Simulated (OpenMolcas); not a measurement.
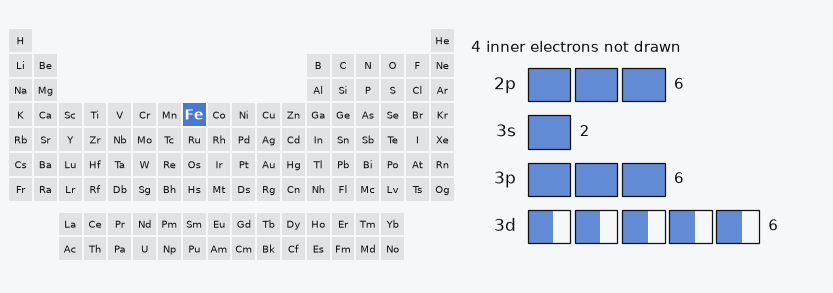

Left, the place of iron in the periodic table; right, the outer shells of the leading configuration of the lowest level: a box for each of the 2l + 1 orbitals, shaded by the share of the shell that is filled, with the electron count at the right.

Multiconfigurational calculation for Fe²⁺ (part 1 of 2)

System: Fe²⁺, among 5 point charges of −1.69 e at 1.91 Å, square pyramid (C4v), axial distortion 1.16, whose field is part of the energies.
Method: state-averaged CASSCF, active space 6 electrons in the shell 3d, basis ANO-RCC-VDZP, DKH2 scalar Hamiltonian, spin-orbit coupling by RASSI with atomic mean-field integrals (OpenMolcas).

## Log (extracts)
```
--- SEWARD ---
Basis set label: FE.ANO-RCC...5S4P2D1F.

      Electronic valence basis set:
      ------------------
      Associated Effective Charge  26.000000 au
      Associated Actual Charge     26.000000 au
      Nuclear Model: Point charge

      Shell  nPrim  nBasis  Cartesian Spherical Contaminant
         s      21       5        X
         p      15       4        X
         d      10       2                 X
         f       6       1                 X
                  Relativistic Douglas-Kroll-Hess integrals:
                    - DKH order of Hamiltonian: 2
                    - DKH order of Properties : 0
                  Atomic mean-field integrals
--- RASSCF ---
Wave function specifications:
      -----------------------------

      Number of closed shell electrons          18
      Number of electrons in active shells       6
      Max number of holes in RAS1 space          0
      Max nr of electrons in RAS3 space          0
      Number of inactive orbitals                9
      Number of active orbitals                  5
      Number of secondary orbitals              20
      Spin quantum number                      2.0
      State symmetry                             1
Orbital specifications:
      -----------------------

      Symmetry species                           1
                                                 a
      Frozen orbitals                            0
      Inactive orbitals                          9
      Active orbitals                            5
      RAS1 orbitals                              0
      RAS2 orbitals                              5
      RAS3 orbitals                              0
      Secondary orbitals                        20
      Deleted orbitals                           0
      Number of basis functions                 34
      Number of CSFs                             5
      Number of root(s) required                 5
      Iter CI   SX   CI       RASSCF       Energy    max ROT     max BLB   max BLB  Level Ln srch  Step   QN
          iter iter root      energy       change     param      element    value   shift minimum  type update
 Nr of preliminary CI iterations:   1
      Total energies have been shifted. Add                -1000.00 au
        1   1    9    0  -275.03656825    0.00E+00   9.39E-02   14  27 1  2.15E-01*  0.38   0.00    SX    NO
        2   1    9    0  -275.09041152   -5.38E-02* -6.03E-02    9  22 1  1.30E-01*  0.53   0.00    SX    NO
        3   1    9    0  -275.10540007   -1.50E-02*  3.43E-02    7  20 1 -5.44E-02*  0.44   0.00    SX    NO
        4   1    8    0  -275.11097207   -5.57E-03* -3.52E-02    9  22 1  2.39E-02*  0.48   0.00    SX    NO
        5   1    8    0  -275.11363975   -2.67E-03*  4.62E-02    9  22 1 -1.95E-02*  0.44   1.29    QN   YES
        6   1    8    0  -275.11596496   -2.33E-03*  5.11E-02    9  22 1 -2.08E-02*  0.43   2.29    LS   YES
        7   1    8    0  -275.11702174   -1.06E-03*  1.48E-02    9  22 1 -2.46E-02*  0.41   1.16    QN   YES
        8   1    7    0  -275.11768736   -6.66E-04*  6.95E-03    9  22 1 -5.31E-03*  0.42   1.48    LS   YES
        9   1    7    0  -275.11776503   -7.77E-05*  8.98E-03   12  16 1 -4.64E-03*  0.42   1.02    QN   YES
       10   1    7    0  -275.11785505   -9.00E-05*  9.88E-03   12  16 1 -3.08E-03*  0.42   2.13    LS   YES
       11   1    7    0  -275.11789029   -3.52E-05*  2.86E-03   14  27 1  1.62E-03*  0.41   1.02    QN   YES
       12   1    7    0  -275.11790056   -1.03E-05*  2.59E-03   14  27 1  8.91E-04*  0.41   1.91    LS   YES
       13   1    6    0  -275.11790359   -3.03E-06*  8.49E-04   11  30 1  4.45E-04*  0.41   1.01    QN   YES
       14   1    6    0  -275.11790437   -7.80E-07*  2.01E-04    9  22 1 -6.40E-05   0.41   1.07    QN   YES
       15   1    4    0  -275.11790440   -2.27E-08*  1.12E-05    9  19 1  1.82E-05   0.41   1.05    QN   YES
       16   1    4    0  -275.11790440   -9.88E-10   9.40E-06   10  23 1  4.96E-06   0.41   1.33    QN   YES
      Convergence after 16 iterations
       17   1    4    0  -275.11790440   -9.66E-11   9.40E-06    9  22 1  9.72E-07   0.41   1.33    QN   YES
      Natural orbitals and occupation numbers for root  1
      sym 1:   1.000000   2.000000   1.000000   1.000000   1.000000
      Natural orbitals and occupation numbers for root  2
      sym 1:   1.000000   1.000000   2.000000   1.000000   1.000000
      Natural orbitals and occupation numbers for root  3
      sym 1:   1.000000   2.000000   1.000000   1.000000   1.000000
::    RASSCF root number  1 Total energy:  -1275.16258057
::    RASSCF root number  2 Total energy:  -1275.13008303
::    RASSCF root number  3 Total energy:  -1275.13008303
::    RASSCF root number  4 Total energy:  -1275.09642312
::    RASSCF root number  5 Total energy:  -1275.07035223
--- RASSCF ---
Wave function specifications:
      -----------------------------

      Number of closed shell electrons          18
      Number of electrons in active shells       6
      Max number of holes in RAS1 space          0
      Max nr of electrons in RAS3 space          0
      Number of inactive orbitals                9
      Number of active orbitals                  5
      Number of secondary orbitals              20
      Spin quantum number                      1.0
      State symmetry                             1
Orbital specifications:
      -----------------------

      Symmetry species                           1
                                                 a
      Frozen orbitals                            0
      Inactive orbitals                          9
      Active orbitals                            5
      RAS1 orbitals                              0
      RAS2 orbitals                              5
      RAS3 orbitals                              0
      Secondary orbitals                        20
      Deleted orbitals                           0
      Number of basis functions                 34
      Number of CSFs                            45
      Number of root(s) required                45
      Iter CI   SX   CI       RASSCF       Energy    max ROT     max BLB   max BLB  Level Ln srch  Step   QN
          iter iter root      energy       change     param      element    value   shift minimum  type update
 Nr of preliminary CI iterations:   1
      Total energies have been shifted. Add                -1000.00 au
        1   1    8    0  -274.96601188    0.00E+00  -1.04E-02   14  27 1 -2.30E-02*  0.41   0.00    SX    NO
        2   1    8    0  -274.96676908   -7.57E-04*  3.95E-03    7  22 1 -1.90E-02*  0.39   0.00    SX    NO
        3   1    8    0  -274.96692311   -1.54E-04*  2.73E-03    7  22 1  7.99E-03*  0.40   0.00    SX    NO
        4   1    8    0  -274.96697742   -5.43E-05*  1.84E-03    7  22 1 -5.82E-03*  0.39   0.00    SX    NO
        5   1    7    0  -274.96699973   -2.23E-05* -6.08E-04    7  22 1  3.92E-03*  0.40   0.66    QN   YES
        6   1    7    0  -274.96701317   -1.34E-05*  6.89E-04    7  22 1  5.42E-04*  0.40   1.25    QN   YES
        7   1    6    0  -274.96701636   -3.18E-06*  6.06E-04   12  15 1  2.68E-04*  0.40   1.88    LS   YES
        8   1    6    0  -274.96701725   -8.97E-07* -4.24E-04    9  21 1 -7.22E-04*  0.40   1.00    QN   YES
        9   1    6    0  -274.96701808   -8.26E-07* -2.41E-04    8  20 1 -2.07E-04*  0.40   1.57    LS   YES
       10   1    6    0  -274.96701821   -1.25E-07*  1.61E-04    7  22 1  1.04E-04*  0.40   1.00    QN   YES
       11   1    6    0  -274.96701827   -6.36E-08*  2.41E-04    7  22 1  5.64E-05   0.40   2.50    LS   YES
       12   1    5    0  -274.96701831   -4.33E-08*  6.15E-05    9  21 1 -1.93E-05   0.40   1.19    QN   YES
       13   1    4    0  -274.96701832   -3.99E-09   1.23E-05    8  20 1 -1.03E-05   0.40   1.33    QN   YES
      Convergence after 13 iterations
       14   1    4    0  -274.96701832   -5.47E-10   1.23E-05   12  15 1 -1.77E-06   0.40   1.33    QN   YES
      Natural orbitals and occupation numbers for root  1
      sym 1:   1.000472   1.000472   1.970989   1.794060   0.234006
      Natural orbitals and occupation numbers for root  2
      sym 1:   1.051439   1.062408   1.863594   1.648363   0.374196
      Natural orbitals and occupation numbers for root  3
      sym 1:   1.648363   1.062408   1.863594   1.051439   0.374196
::    RASSCF root number  1 Total energy:  -1275.05493552
::    RASSCF root number  2 Total energy:  -1275.05163232
::    RASSCF root number  3 Total energy:  -1275.05163232
::    RASSCF root number  4 Total energy:  -1275.04686145
::    RASSCF root number  5 Total energy:  -1275.04488786
::    RASSCF root number  6 Total energy:  -1275.04130000
::    RASSCF root number  7 Total energy:  -1275.04130000
::    RASSCF root number  8 Total energy:  -1275.03303337
::    RASSCF root number  9 Total energy:  -1275.03257124
::    RASSCF root number 10 Total energy:  -1275.03257124
::    RASSCF root number 11 Total energy:  -1275.03108124
::    RASSCF root number 12 Total energy:  -1275.02662386
::    RASSCF root number 13 Total energy:  -1275.02485558
::    RASSCF root number 14 Total energy:  -1275.02485558
::    RASSCF root number 15 Total energy:  -1275.02206637
::    RASSCF root number 16 Total energy:  -1275.01954385
::    RASSCF root number 17 Total energy:  -1275.01954385
::    RASSCF root number 18 Total energy:  -1275.01710386
::    RASSCF root number 19 Total energy:  -1275.00303844
::    RASSCF root number 20 Total energy:  -1275.00106789
::    RASSCF root number 21 Total energy:  -1275.00106789
::    RASSCF root number 22 Total energy:  -1274.99449641
::    RASSCF root number 23 Total energy:  -1274.98944547
::    RASSCF root number 24 Total energy:  -1274.98930465
::    RASSCF root number 25 Total energy:  -1274.98930464
::    RASSCF root number 26 Total energy:  -1274.97379895
::    RASSCF root number 27 Total energy:  -1274.97332414
::    RASSCF root number 28 Total energy:  -1274.96758013
::    RASSCF root number 29 Total energy:  -1274.96330916
::    RASSCF root number 30 Total energy:  -1274.96330916
--- RASSCF ---
Wave function specifications:
      -----------------------------

      Number of closed shell electrons          18
      Number of electrons in active shells       6
      Max number of holes in RAS1 space          0
      Max nr of electrons in RAS3 space          0
      Number of inactive orbitals                9
      Number of active orbitals                  5
      Number of secondary orbitals              20
      Spin quantum number                      0.0
      State symmetry                             1
Orbital specifications:
      -----------------------

      Symmetry species                           1
                                                 a
      Frozen orbitals                            0
      Inactive orbitals                          9
      Active orbitals                            5
      RAS1 orbitals                              0
      RAS2 orbitals                              5
      RAS3 orbitals                              0
      Secondary orbitals                        20
      Deleted orbitals                           0
      Number of basis functions                 34
      Number of CSFs                            50
      Number of root(s) required                50
      Iter CI   SX   CI       RASSCF       Energy    max ROT     max BLB   max BLB  Level Ln srch  Step   QN
          iter iter root      energy       change     param      element    value   shift minimum  type update
 Nr of preliminary CI iterations:   1
      Total energies have been shifted. Add                -1000.00 au
        1   1    8    0  -274.89206721    0.00E+00  -4.90E-03   14  27 1 -1.08E-02*  0.39   0.00    SX    NO
        2   1    8    0  -274.89224779   -1.81E-04*  2.86E-03    7  22 1 -9.94E-03*  0.38   0.00    SX    NO
        3   1    8    0  -274.89228472   -3.69E-05*  1.63E-03    7  22 1  4.35E-03*  0.39   0.00    SX    NO
        4   1    7    0  -274.89229797   -1.33E-05*  1.29E-03    7  22 1 -3.37E-03*  0.38   0.00    SX    NO
        5   1    7    0  -274.89230350   -5.53E-06*  3.76E-04    7  22 1  2.22E-03*  0.39   0.62    QN   YES
        6   1    6    0  -274.89230749   -3.99E-06* -2.47E-04   12  19 1 -1.74E-04*  0.38   1.07    QN   YES
        7   1    6    0  -274.89230775   -2.61E-07* -3.04E-04   12  15 1  1.25E-04*  0.38   2.23    LS   YES
        8   1    6    0  -274.89230787   -1.14E-07* -1.28E-04    7  22 1 -1.54E-04*  0.38   1.00    QN   YES
        9   1    5    0  -274.89230790   -3.90E-08*  6.04E-05   12  15 1  2.22E-05   0.38   1.27    QN   YES
       10   1    5    0  -274.89230791   -4.32E-09   5.09E-05   12  16 1  1.41E-05   0.38   1.41    QN   YES
      Convergence after 10 iterations
       11   1    5    0  -274.89230791   -1.46E-09   5.09E-05    7  22 1  1.04E-05   0.38   1.41    QN   YES
      Natural orbitals and occupation numbers for root  1
      sym 1:   1.007285   1.007285   1.976274   1.404284   0.604872
      Natural orbitals and occupation numbers for root  2
      sym 1:   1.007010   1.007010   1.986723   1.310237   0.689020
      Natural orbitals and occupation numbers for root  3
      sym 1:   1.716586   1.224053   1.089988   1.660575   0.308798
::    RASSCF root number  1 Total energy:  -1275.00818384
::    RASSCF root number  2 Total energy:  -1275.00762269
::    RASSCF root number  3 Total energy:  -1275.00037896
::    RASSCF root number  4 Total energy:  -1275.00037896
::    RASSCF root number  5 Total energy:  -1274.98970643
::    RASSCF root number  6 Total energy:  -1274.98886581
::    RASSCF root number  7 Total energy:  -1274.98886581
::    RASSCF root number  8 Total energy:  -1274.98749122
::    RASSCF root number  9 Total energy:  -1274.98693510
::    RASSCF root number 10 Total energy:  -1274.97937648
::    RASSCF root number 11 Total energy:  -1274.97850024
::    RASSCF root number 12 Total energy:  -1274.97850024
::    RASSCF root number 13 Total energy:  -1274.96804959
::    RASSCF root number 14 Total energy:  -1274.96776158
::    RASSCF root number 15 Total energy:  -1274.96776158
::    RASSCF root number 16 Total energy:  -1274.96724374
::    RASSCF root number 17 Total energy:  -1274.96332815
::    RASSCF root number 18 Total energy:  -1274.95928531
::    RASSCF root number 19 Total energy:  -1274.95668085
::    RASSCF root number 20 Total energy:  -1274.94975999
::    RASSCF root number 21 Total energy:  -1274.94914506
::    RASSCF root number 22 Total energy:  -1274.94857163
::    RASSCF root number 23 Total energy:  -1274.94857162
::    RASSCF root number 24 Total energy:  -1274.94443691
::    RASSCF root number 25 Total energy:  -1274.93010288
::    RASSCF root number 26 Total energy:  -1274.93010288
::    RASSCF root number 27 Total energy:  -1274.92639518
::    RASSCF root number 28 Total energy:  -1274.92639518
::    RASSCF root number 29 Total energy:  -1274.92566844
::    RASSCF root number 30 Total energy:  -1274.89697693
```

(Continued in part 2.) Outcome of the run: converged.

Cost: the OpenMolcas run behind this took 23 s (wall time) on one thread of Arm Neoverse V2. The command was `OMP_NUM_THREADS=1 MOLCAS_MEM=1689 MOLCAS_PROJECT=a pymolcas a.inp > a.log`. The host was shared with other jobs, which can slow a run.
